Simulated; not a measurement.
# Ge vacancy in CsGeCl₃: how the atoms around it move

A Ge vacancy in CsGeCl₃, a crystal with space group R3m: neutral, in a supercell of 39 atoms whose total spin moment was set to 2 μB. The atoms were relaxed with PBEsol.

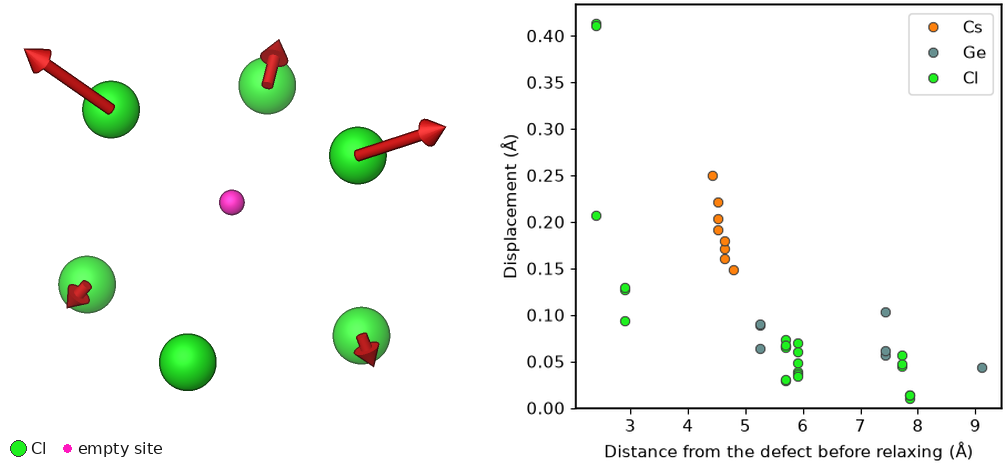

Left: the surroundings of the defect before relaxing, with arrows 4 times as long as the displacements. Right: how far each atom moves.

The nearest neighbours of the empty site are three Cl. Their distance from it grows from 2.39 to 2.73 Å on average. They don't all do so alike: afterwards they lie between 2.59 and 2.80 Å away. One Cl from farther out comes as near as that, 2.82 Å away. The largest displacement is 0.41 Å; beyond 5.3 Å, half the shortest distance between a defect and its periodic image, no atom moves by more than 0.11 Å.

The run (relaxation of atoms, PBEsol, spin-polarised, Cs8Ge7Cl24, 39 atoms, k-mesh 1×1×1, cutoff 420 eV) took 4.8 min on 4 threads of Arm Neoverse V2, shared host.
